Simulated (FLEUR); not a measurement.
# E(M) of MnAu, part 2 of 2

Aim: the energy of MnAu as a function of its total spin moment.

FLEUR MaX-R8.1; PBE; all-electron FLAPW, Dirac cores, scalar-relativistic bands.

So far, magnetization (μB): step 2 (the free run) 4.10; step 4 (with continued, fixed moment 3.691 μB a cell) 3.69.

## (5) Moment fixed at 4.614 μB

Contents of inp.xml:

```
<?xml version="1.0" encoding="UTF-8" standalone="no"?>
<fleurInput fleurInputVersion="0.39">
   <comment>
      MnAu
   </comment>
   <calculationSetup>
      <cutoffs Kmax="3.6" Gmax="10.8" GmaxXC="10.8" numbands="0"/>
      <scfLoop itmax="90" minDistance="0.00002" maxIterBroyd="15" imix="Anderson" alpha="0.05" precondParam="0.7" spinf="2.0" sdNocoIR="T"/>
      <coreElectrons ctail="T" frcor="F" kcrel="0" coretail_lmax="0"/>
      <xcFunctional name="pbe" relativisticCorrections="F"/>
      <magnetism jspins="2" fixed_moment="4.614"/>
      <soc l_soc="F" theta="0.0" phi="0.0" spav="F"/>
      <expertModes spex="0" secvar="F"/>
      <geometryOptimization l_f="F" forcealpha="1.0" forcemix="BFGS" epsdisp="0.00001" epsforce="0.00001"/>
      <ldaU l_linMix="F" mixParam="0.05" spinf="1.0"/>
   </calculationSetup>
   <cell>
      <bzIntegration valenceElectrons="32.0" mode="hist" fermiSmearingEnergy="0.0055124">
         <kPointListSelection listName="default-1"/>
         <xi:include xmlns:xi="http://www.w3.org/2001/XInclude" href="kpts.xml"> </xi:include>
      </bzIntegration>
      <xi:include xmlns:xi="http://www.w3.org/2001/XInclude" href="sym.xml"> </xi:include>
      <bulkLattice scale="1.0">
         <bravaisMatrix>
            <row-1>    6.0258169366651346     0.0000000000000000     0.0000000000000000</row-1>
            <row-2>    0.0000000000000000     6.0258169366651346     0.0000000000000000</row-2>
            <row-3>    0.0000000000000000     0.0000000000000000     6.2547345799469296</row-3>
         </bravaisMatrix>
      </bulkLattice>
   </cell>
   <atomSpecies>
      <species name="Manganese 3.501" element="Mn" atomicNumber="25">
         <mtSphere radius="2.58" gridPoints="853" logIncrement="0.014"/>
         <atomicCutoffs lmax="6" lnonsphr="6"/>
         <electronConfig flipSpins="F">
            <coreConfig>(1s1/2) (2s1/2) (2p1/2) (2p3/2)</coreConfig>
            <valenceConfig>(3s1/2) (3p1/2) (3p3/2) (4s1/2) (3d3/2) (3d5/2)</valenceConfig>
            <stateOccupation state="(3d3/2)" spinUp="1.2505" spinDown="0.7495"/>
            <stateOccupation state="(3d5/2)" spinUp="3.0" spinDown="0.0"/>
         </electronConfig>
         <energyParameters s="4" p="4" d="3" f="4"/>
         <lo type="SCLO" l="0" n="3" eDeriv="0"/>
         <lo type="SCLO" l="1" n="3" eDeriv="0"/>
      </species>
      <species name="Gold (Au)" element="Au" atomicNumber="79">
         <mtSphere radius="2.58" gridPoints="853" logIncrement="0.016"/>
         <atomicCutoffs lmax="6" lnonsphr="6"/>
         <electronConfig flipSpins="F">
            <coreConfig>(1s1/2) (2s1/2) (2p1/2) (2p3/2) (3s1/2) (3p1/2) (3p3/2) (4s1/2) (3d3/2) (3d5/2) (4p1/2) (4p3/2) (5s1/2) (4d3/2) (4d5/2) (4f5/2) (4f7/2)</coreConfig>
            <valenceConfig>(5p1/2) (5p3/2) (6s1/2) (5d3/2) (5d5/2)</valenceConfig>
            <stateOccupation state="(6s1/2)" spinUp="0.500000" spinDown="0.500000"/>
         </electronConfig>
         <energyParameters s="6" p="6" d="5" f="5"/>
         <lo type="SCLO" l="1" n="5" eDeriv="0"/>
      </species>
   </atomSpecies>
   <atomGroups>
      <atomGroup species="Manganese 3.501">
         <relPos label="                   1">1.000/2.000 1.000/2.000 1.000/2.000</relPos>
         <force calculate="T" relaxXYZ="TTT"/>
      </atomGroup>
      <atomGroup species="Gold (Au)">
         <relPos label="                   2">.0000000000 .0000000000 .0000000000</relPos>
         <force calculate="T" relaxXYZ="TTT"/>
      </atomGroup>
   </atomGroups>
   <output dos="F" band="F" slice="F">
      <bandDOS minEnergy="-.5*Htr" maxEnergy="0.5*Htr" sigma="0.015" storeEVData="T"/>
      <plotting iplot="0" polar="F">
         <plot TwoD="T" vec1="  1.0  0.0  0.0" vec2="  0.0  1.0  0.0" vec3="  0.0  0.0  1.0" zero="  0.0  0.0  0.0" file="plot"/>
      </plotting>
      <moessbauerParams electricFieldGradient="F" isomerShift="F" coreHyperfine="F" valenceHyperfine="F"/>
   </output>
</fleurInput>
```

Command:

```
$ OMP_NUM_THREADS=1 mpirun -n 4 fleur_MPI > fleur.log
```

What it wrote:

```text
[banner, memory and clock lines left out]
Welcome to FLEUR        (www.flapw.de)
      MaX-Release 8.1          (www.max-centre.eu)

 ========== k-point set info ==========
 Selected k-point list: default-1
 k-point list type: mesh
 0 x 0 x 0
 Number of k points: 76

 [... set-up left out ...]
 Iteration:     1   Distance:       4.27143710 me/bohr^3
 Iteration:     2   Distance:       4.07963771 me/bohr^3
 Iteration:     3   Distance:       1.29256128 me/bohr^3
 Iteration:     4   Distance:       0.26000180 me/bohr^3
 Iteration:     5   Distance:       0.26916774 me/bohr^3
[...]
<sumOfEigenvalues value="   -12388.4045623104">
               <coreElectrons value="-12367.3243475851"/>
               <valenceElectrons value="-21.0802147253"/>
            </sumOfEigenvalues>
         [... left out ...]
            <freeEnergy value="-20206.5771120312"/>
            <extrapolationTo0K value="-20206.5756438813"/>
         </totalEnergy>
         <densityConvergence units="me/bohr^3">
            <chargeDensity spin="1" distance="0.0000026892"/>
            <chargeDensity spin="2" distance="0.0000077153"/>
            <overallChargeDensity distance="0.0000080045"/>
            <spinDensity distance="0.0000083333"/>
         </densityConvergence>
      </iteration>
```

Run time: 6.8 s. Hardware: 4 MPI ranks of AMD EPYC 9R45, shared host; peak memory 0.23 GiB.

This step gave:

```
magnetization : 4.614 μB
```

Its energy lies +112.8 meV a cell from the free run's.

## (6) Moment fixed at 2.768 μB

Changes to inp.xml since step 5:

```diff
@@ -10,3 +10,3 @@
       <xcFunctional name="pbe" relativisticCorrections="F"/>
-      <magnetism jspins="2" fixed_moment="4.614"/>
+      <magnetism jspins="2" fixed_moment="2.768"/>
       <soc l_soc="F" theta="0.0" phi="0.0" spav="F"/>
```

What it wrote:

```text
[banner, memory and clock lines left out]
Welcome to FLEUR        (www.flapw.de)
      MaX-Release 8.1          (www.max-centre.eu)

 ========== k-point set info ==========
 Selected k-point list: default-1
 k-point list type: mesh
 0 x 0 x 0
 Number of k points: 76

 [... set-up left out ...]
 Iteration:     1   Distance:      15.43457756 me/bohr^3
 Iteration:     2   Distance:      14.78558760 me/bohr^3
 Iteration:     3   Distance:       2.59864158 me/bohr^3
 Iteration:     4   Distance:       1.37862522 me/bohr^3
 Iteration:     5   Distance:       1.40145530 me/bohr^3
[...]
<sumOfEigenvalues value="   -12389.0660265366">
               <coreElectrons value="-12367.9673531901"/>
               <valenceElectrons value="-21.0986733465"/>
            </sumOfEigenvalues>
         [... left out ...]
            <freeEnergy value="-20206.5606361716"/>
            <extrapolationTo0K value="-20206.5561719931"/>
         </totalEnergy>
         <densityConvergence units="me/bohr^3">
            <chargeDensity spin="1" distance="0.0000043423"/>
            <chargeDensity spin="2" distance="0.0000099109"/>
            <overallChargeDensity distance="0.0000080890"/>
            <spinDensity distance="0.0000129897"/>
         </densityConvergence>
      </iteration>
```

Elapsed: 10 s, on 4 MPI ranks; peak memory 0.22 GiB.

Read from the output:

- magnetization: 2.768 μB

Its energy lies +561.2 meV a cell from the free run's.

## (7) All moments

The other moments were run in the same way.

The energy over the lowest by total spin moment:

```csv
total spin moment (μB a cell),energy over the lowest (meV a cell)
0.00,1511
0.92,1378
1.84,1058
2.77,561
3.69,71.9
4.10,0
4.61,113
5.54,1045
```

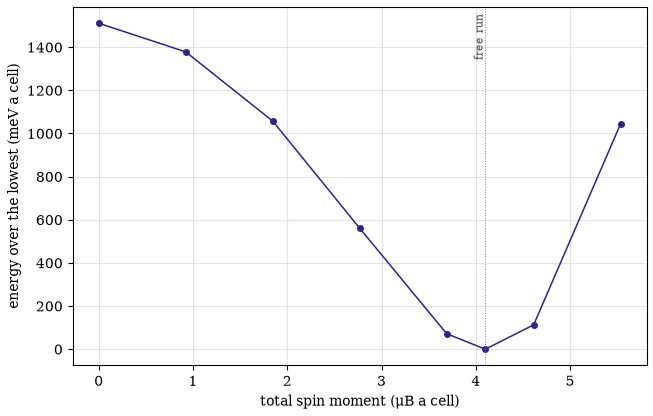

Energy over the lowest against total spin moment.

The moment, largest sphere moment by total spin moment:

| total spin moment (μB a cell) | moment, largest sphere moment (μB) |
| --- | --- |
| 0.00 | 0 |
| 0.92 | 1.01 |
| 1.84 | 2.02 |
| 2.77 | 2.95 |
| 3.69 | 3.73 |
| 4.10 | 3.99 |
| 4.61 | 4.27 |
| 5.54 | 4.67 |

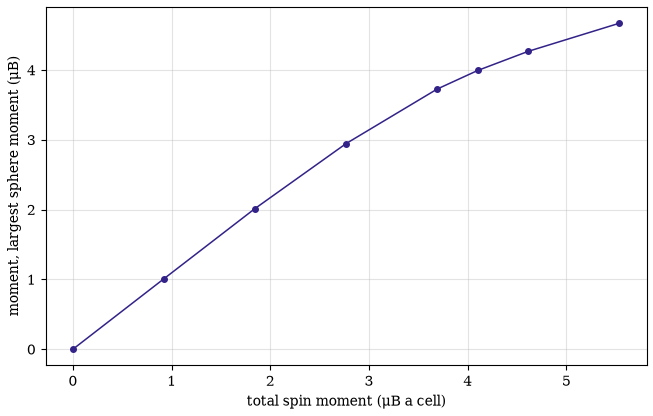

Moment, largest sphere moment against total spin moment.

## (8) Summary of results

| Quantity | Value |
| --- | --- |
| moment of the free run | 4.10 μB a cell |
| moment of the lowest point | 4.10 μB a cell |
| energy of the spinless run | 1511 meV a cell over the lowest |

What this shows: The lowest point lies 1511 meV a cell under the spinless run, in free energy at a smearing of 0.15 eV. The point at zero is the spinless run. Opposed orders, which also have no total moment, were not run.

[Logs and program files are shortened in this print: banners, set-up blocks, solver, clock and traceback lines can be left out without a mark of their own.]

[Logs are printed without paths, hosts, clocks, repeated set-up lines and the standing remarks that a program may print on its own settings, such as how far it seeks lower states.]

[Hosts, paths, dates, database ids (printed as entryN), source tags and the programs' standing remarks are cut or masked in the printed files.]

[Where a cell is said to come from a database of computed structures, the database is the Materials Project.]
